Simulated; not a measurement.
Run report: CH$_{4}$BrClMg, nudged elastic band

The run: nudged elastic band of CH$_{4}$BrClMg. Method and program: RKS PBE0-D4/def2-SVP.

Figures and captions count atoms from 1; the log counts them from 0 in places.

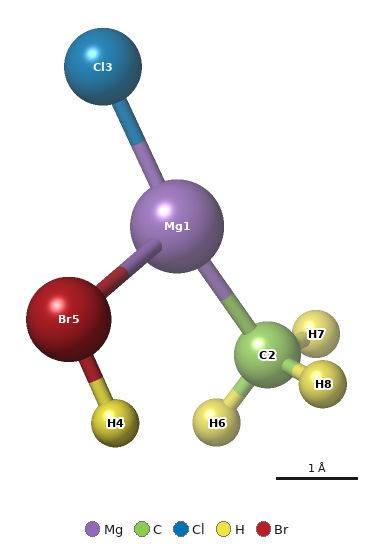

Fig. 1: The starting structure (ball-and-stick view, seen at a tilt; atoms are numbered from 1 in the order of the input). Sticks mark near contacts. Bond lengths as drawn: Br–H 1.43 Å, Br–Mg 2.85 Å, Cl–Mg 2.21 Å, C–H 1.09 to 1.10 Å and C–Mg 2.08 Å.

**Input file**
```yaml
crystal:
  periodic: [false, false, false]
  atoms:
    - {symbol: Mg, position_ang: [-0.326664, -0.962658, -0.573898]}
    - {symbol: C, position_ang: [0.910182, -0.220470, 0.919074]}
    - {symbol: Cl, position_ang: [-1.374139, -2.286402, -2.001052]}
    - {symbol: H, position_ang: [-1.002762, 2.282060, -0.534970]}
    - {symbol: Br, position_ang: [-1.661581, 1.402930, -1.443403]}
    - {symbol: H, position_ang: [0.333650, 0.251444, 1.722251]}
    - {symbol: H, position_ang: [1.519828, -1.002463, 1.381382]}
    - {symbol: H, position_ang: [1.601387, 0.535559, 0.530717]}
basis:
  gaussian: {orbitals: def2-SVP}
hamiltonian: {xc: pbe0, dispersion: d4}
neb:
  images: 5
  climbing: true
  max_iterations: 40
  initial_path: idpp
  final_atoms:
    - {symbol: Mg, position_ang: [-0.884145, -0.361627, -1.163212]}
    - {symbol: C, position_ang: [0.630962, 0.232004, 0.818978]}
    - {symbol: Cl, position_ang: [-0.277115, -2.435957, -1.489488]}
    - {symbol: H, position_ang: [-0.054987, 1.056981, 0.597886]}
    - {symbol: Br, position_ang: [-2.077034, 1.616493, -1.531655]}
    - {symbol: H, position_ang: [1.245738, 0.550167, 1.659504]}
    - {symbol: H, position_ang: [0.108202, -0.679703, 1.122866]}
    - {symbol: H, position_ang: [1.308278, 0.021643, -0.014779]}
```

Launch command:
```bash
dft run in.yaml --threads 4 --pin off --events-out ev --progress --plain --max-ram 9574MiB
```

**Log**
```
Functional definition: PBE0
  name "PBE0"
  cite "Adamo & Barone, J. Chem. Phys. 110, 6158 (1999) doi:10.1063/1.478522"
  cite "Perdew, Burke & Ernzerhof, Phys. Rev. Lett. 77, 3865 (1996) doi:10.1103/PhysRevLett.77.3865"
  parent pbe
  parameter a = 0.25
  parameter kappa = 0.804
  parameter beta = 0.06672455060314922
  exchange = (1 - a)*pbe_x(kappa = kappa, mu = beta*pi^2/3) + a*exact_x
  correlation = pbe_c(beta = beta)
1028 factors; integrals over basis functions are off by at most 2.4e-4 eV
mean field evaluation 1: about -89079.9380 eV, gradient 4.9e1 eV
mean field evaluation 2: about -89075.0031 eV, gradient 6.0e1 eV
mean field evaluation 4: about -89086.2535 eV, gradient 2.6e0 eV
mean field evaluation 8: about -89086.3186 eV, gradient 7.2e-2 eV
mean field evaluation 16: about -89086.3186 eV, gradient 6.2e-5 eV
mean field -89086.31862692 eV, -3273.8618246636 hartree, gradient 6.2e-5 eV, S^2 0.000000; 0 other end points of the search recorded, 0 dependent functions left out
the calculation of the forces begins
reference -89086.31866157 eV, -3273.8618259372 hartree; 37, 37 occupied and 65, 65 virtual orbitals, 1028 factors
1027 factors; integrals over basis functions are off by at most 1.0e-3 eV
mean field -89088.44421935 eV, -3273.9399387448 hartree, gradient 2.1e-5 eV, S^2 0.000000; 0 other end points of the search recorded, 0 dependent functions left out
[... from here on the field's lines of each further geometry are left out, up to the last ...]
WARN: NEB end point (image 0): max|allowed force component| = 2.258e-1 eV/Å (the criterion of neb.relax_end_points is 1.000e-2). That is over neb.f_tol: it is no minimum, so the barrier can be far off. Relax it first
WARN: NEB end point (image 6): max|allowed force component| = 2.620e-1 eV/Å (the criterion of neb.relax_end_points is 1.000e-2). That is over neb.f_tol: it is no minimum, so the barrier can be far off. Relax it first
NEB iter   1: max|band force component| = 2.886e0 eV/Å  barrier→ = 2.2281 eV  barrier← = 4.3569 eV  Δτ_max = 0.2000 Å  (185 SCF iters)
NEB iter   2: max|band force component| = 1.891e0 eV/Å  barrier→ = 1.4264 eV  barrier← = 3.5552 eV  Δτ_max = 0.2000 Å  (148 SCF iters)
NEB iter   3: max|band force component| = 4.371e0 eV/Å  barrier→ = 0.7022 eV  barrier← = 2.8310 eV  Δτ_max = 0.1014 Å  (143 SCF iters)
NEB iter   4: max|band force component| = 1.141e0 eV/Å  barrier→ = 0.5211 eV  barrier← = 2.6499 eV  Δτ_max = 0.2000 Å  (142 SCF iters)
NEB iter   5: max|band force component| = 9.961e-1 eV/Å  barrier→ = 0.3121 eV  barrier← = 2.4409 eV  Δτ_max = 0.1019 Å  (142 SCF iters)
NEB iter   6: max|band force component| = 1.379e0 eV/Å  barrier→ = 0.1838 eV  barrier← = 2.3126 eV  Δτ_max = 0.0502 Å  (141 SCF iters)
NEB iter   7: max|band force component| = 5.775e-1 eV/Å  barrier→ = 0.1271 eV  barrier← = 2.2558 eV  Δτ_max = 0.1007 Å  (141 SCF iters)
NEB iter   8: max|band force component| = 5.939e-1 eV/Å  barrier→ = 0.0938 eV  barrier← = 2.2226 eV  Δτ_max = 0.2000 Å  (140 SCF iters)
NEB iter   9: max|band force component| = 5.850e-1 eV/Å  barrier→ = 0.0879 eV  barrier← = 2.2167 eV  Δτ_max = 0.2000 Å  (143 SCF iters)
NEB iter  10: max|band force component| = 5.067e-1 eV/Å  barrier→ = 0.0881 eV  barrier← = 2.2168 eV  Δτ_max = 0.1631 Å  (134 SCF iters)
NEB iter  11: max|band force component| = 9.104e-1 eV/Å  barrier→ = 0.0970 eV  barrier← = 2.2258 eV  Δτ_max = 0.0773 Å  (139 SCF iters)
NEB iter  12: max|band force component| = 2.324e-1 eV/Å  barrier→ = 0.0840 eV  barrier← = 2.2128 eV  CI = image 2  Δτ_max = 0.1043 Å  (140 SCF iters)
NEB iter  13: max|band force component| = 1.892e-1 eV/Å  barrier→ = 0.0845 eV  barrier← = 2.2133 eV  CI = image 2  Δτ_max = 0.1564 Å  (139 SCF iters)
NEB iter  14: max|band force component| = 7.121e-1 eV/Å  barrier→ = 0.0844 eV  barrier← = 2.2132 eV  CI = image 2  Δτ_max = 0.0786 Å  (138 SCF iters)
NEB iter  15: max|band force component| = 1.408e-1 eV/Å  barrier→ = 0.0843 eV  barrier← = 2.2130 eV  CI = image 2  Δτ_max = 0.0506 Å  (136 SCF iters)
NEB iter  16: max|band force component| = 6.679e-2 eV/Å  barrier→ = 0.0842 eV  barrier← = 2.2130 eV  CI = image 2  Δτ_max = 0.0089 Å  (131 SCF iters)
the calculation of the forces begins
reference -89086.57612761 eV, -3273.8712876394 hartree; 37, 37 occupied and 65, 65 virtual orbitals, 1029 factors
these checks for a lower state are left out or cut short: stability, starts, cluster_reference, orbital_swaps, neighbouring_geometries, increment
1028 factors; integrals over basis functions are off by at most 1.2e-3 eV
mean field -89086.24862146 eV, -3273.8592520105 hartree, gradient 9.8e-7 eV, S^2 0.000000; 0 other end points of the search recorded, 0 dependent functions left out
the calculation of the forces begins
reference -89086.24865430 eV, -3273.8592532173 hartree; 37, 37 occupied and 65, 65 virtual orbitals, 1028 factors
NEB iter  17: max|band force component| = 1.712e-2 eV/Å  barrier→ = 0.0842 eV  barrier← = 2.2129 eV  CI = image 2  CI's point: of a kind that is not told: the force calls were inconclusive, a negative curvature could not be distinguished from the path's own, the only one lies far off the path, or fixed occupations may fill a level only in part  Δτ_max = 0.0000 Å  (1329 SCF iters)
```

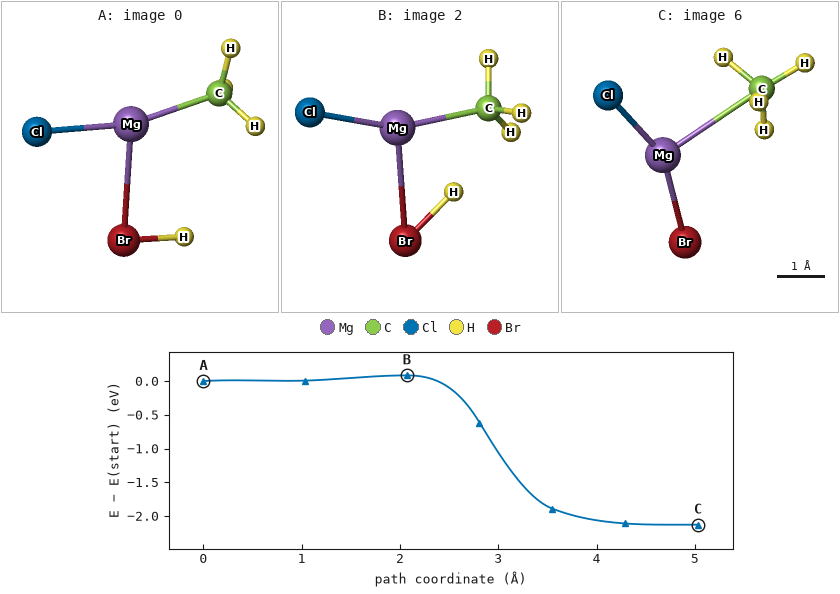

Fig. 2: Images of the last band (counted from 0; ball-and-stick, seen at a tilt) above the energy along the path; the line is a cubic interpolation that uses the forces. The highest image is number 2, 0.084 eV above the start and 2.213 eV above the end (the climbing image); the end lies 2.129 eV below the start. The path is 5.03 Å long. The band converged in 17 iterations. The end points carry forces over 0.1 eV/Å, so they aren't fully relaxed minima and the barriers are approximate.

```
Total energy: -89086.36175962 eV, -3273.8634097612 hartree
Atom 0 at    -0.318010    -0.893848    -0.801015 Å, force     0.000767    -0.001669    -0.001108 eV/Å
Atom 1 at     0.756007     0.066763     0.753499 Å, force     0.000584    -0.002889     0.000899 eV/Å
Atom 2 at    -0.848286    -2.505518    -2.221312 Å, force    -0.000474     0.001227     0.000328 eV/Å
Atom 3 at    -0.784108     1.243109     0.004558 Å, force     0.003709     0.000751     0.004029 eV/Å
Atom 4 at    -1.870326     1.488039    -0.959371 Å, force    -0.004114     0.000129    -0.003090 eV/Å
Atom 5 at     0.406337     0.966173     1.296614 Å, force    -0.002371     0.003607    -0.001280 eV/Å
Atom 6 at     0.895258    -0.690072     1.547337 Å, force     0.000415    -0.001189     0.000309 eV/Å
Atom 7 at     1.763028     0.325353     0.379790 Å, force     0.001484     0.000034    -0.000087 eV/Å
Dipole moment:     0.114589     0.525231     0.415841 e Å
```

**The last band as extended XYZ (Å, eV, eV/Å)**
```
8
Properties=species:S:1:pos:R:3:forces:R:3 image=0 energy=-89086.44590
Mg   -0.3267   -0.9627   -0.5739    0.0533   0.0033   0.0577
C     0.9102   -0.2205    0.9191   -0.1500  -0.0591  -0.1729
Cl   -1.3741   -2.2864   -2.0011   -0.1062  -0.1187  -0.1411
H    -1.0028    2.2821   -0.5350    0.0214   0.0350   0.0310
Br   -1.6616    1.4029   -1.4434   -0.0365   0.0091  -0.0368
H     0.3337    0.2514    1.7223   -0.1486   0.1322   0.2258
H     1.5198   -1.0025    1.3814    0.1721  -0.2107   0.1323
H     1.6014    0.5356    0.5307    0.1947   0.2089  -0.0961
8
Properties=species:S:1:pos:R:3:forces:R:3 image=1 energy=-89086.43916
Mg   -0.2537   -0.9924   -0.6846    0.0058  -0.0059   0.0054
C     0.8963   -0.1250    0.8317    0.0085  -0.0099   0.0026
Cl   -1.1174   -2.3832   -2.1894   -0.0075   0.0065   0.0007
H    -1.0842    1.9870   -0.1543   -0.0190   0.0371  -0.0073
Br   -1.8329    1.3721   -1.2025   -0.0012  -0.0103  -0.0125
H     0.3758    0.7004    1.3506   -0.0059  -0.0131   0.0040
H     1.1772   -0.8517    1.6127    0.0160  -0.0060   0.0039
H     1.8388    0.2927    0.4358    0.0033   0.0016   0.0033
8
Properties=species:S:1:pos:R:3:forces:R:3 image=2 energy=-89086.36173
Mg   -0.3180   -0.8938   -0.8010    0.0008  -0.0017  -0.0011
C     0.7560    0.0668    0.7535    0.0006  -0.0029   0.0009
Cl   -0.8483   -2.5055   -2.2213   -0.0005   0.0012   0.0003
H    -0.7841    1.2431    0.0046    0.0037   0.0008   0.0040
Br   -1.8703    1.4880   -0.9594   -0.0041   0.0001  -0.0031
H     0.4063    0.9662    1.2966   -0.0024   0.0036  -0.0013
H     0.8953   -0.6901    1.5473    0.0004  -0.0012   0.0003
H     1.7630    0.3254    0.3798    0.0015   0.0000  -0.0001
8
Properties=species:S:1:pos:R:3:forces:R:3 image=3 energy=-89087.06021
Mg   -0.4499   -0.7908   -0.9174   -0.7145   0.4456  -0.4301
C     0.6280    0.2713    0.7541   -0.4270   0.6437  -0.0399
Cl   -0.6419   -2.5724   -2.1991    0.2001  -0.1118   0.1220
H    -0.4283    0.8480    0.1583    1.5736  -1.3540   0.6352
Br   -1.9088    1.3185   -1.0221    0.0534  -0.3041  -0.1197
H     0.4353    1.0860    1.4531    0.3646   0.3825   0.5786
H     0.7250   -0.6134    1.4323   -0.6720   0.1254  -0.4934
H     1.6404    0.4528    0.3409   -0.3782   0.1726  -0.2526
8
Properties=species:S:1:pos:R:3:forces:R:3 image=4 energy=-89088.33617
Mg   -0.7155   -0.6992   -1.1771   -0.2909   0.1082  -0.2256
C     0.6258    0.3878    0.8774    0.0289   0.0629   0.0755
Cl   -0.2919   -2.6788   -2.0332    0.1705  -0.0556   0.1365
H    -0.2397    0.7157    0.2626    0.2092  -0.1105   0.1359
Br   -2.0764    1.2503   -1.2947   -0.1612   0.0044  -0.1580
H     0.5688    1.1341    1.6770    0.1980   0.0233   0.2030
H     0.5467   -0.6079    1.3396   -0.1228  -0.0312  -0.1220
H     1.5821    0.4979    0.3484   -0.0318  -0.0014  -0.0454
8
Properties=species:S:1:pos:R:3:forces:R:3 image=5 energy=-89088.55655
Mg   -0.8292   -0.5919   -1.3159   -0.0294   0.0149  -0.0220
C     0.5999    0.3577    0.8975   -0.0068  -0.0103   0.0070
Cl    0.0689   -2.5639   -1.7061    0.0440   0.0210   0.0628
H    -0.2370    0.8543    0.3738    0.0065   0.0265   0.0194
Br   -2.2383    1.2847   -1.5494   -0.0329   0.0059  -0.0320
H     0.7257    0.9299    1.8262    0.0402  -0.0296   0.0198
H     0.3837   -0.6880    1.1639   -0.0147  -0.0098  -0.0358
H     1.5262    0.4171    0.3101   -0.0068  -0.0185  -0.0192
8
Properties=species:S:1:pos:R:3:forces:R:3 image=6 energy=-89088.57467
Mg   -0.7289   -0.4794   -1.2265   -0.0478   0.0422  -0.0256
C     0.5252    0.3167    0.8640   -0.0159   0.0049  -0.0129
Cl    0.2344   -2.4188   -1.5244    0.1354  -0.2620  -0.0330
H    -0.2707    1.0216    0.6005   -0.1847   0.1735  -0.0544
Br   -2.2042    1.2822   -1.6645   -0.1295   0.1761  -0.0224
H     1.0188    0.7152    1.7490    0.1428   0.1133   0.2550
H     0.1408   -0.6744    1.1224   -0.0921  -0.2388   0.0753
H     1.2844    0.2370    0.0795    0.1919  -0.0092  -0.1819
```

**Summary**

- outcome: converged
- highest image above the start: 0.084 eV
- highest image above the end: 2.213 eV
- dipole moment (one image of the band): 3.26 D
- hardware: 4 threads of Arm Neoverse V2, 23 GiB of memory available, shared host
- wall time: 2.8 min (CPU time 10 min)
- peak memory: 0.45 GiB
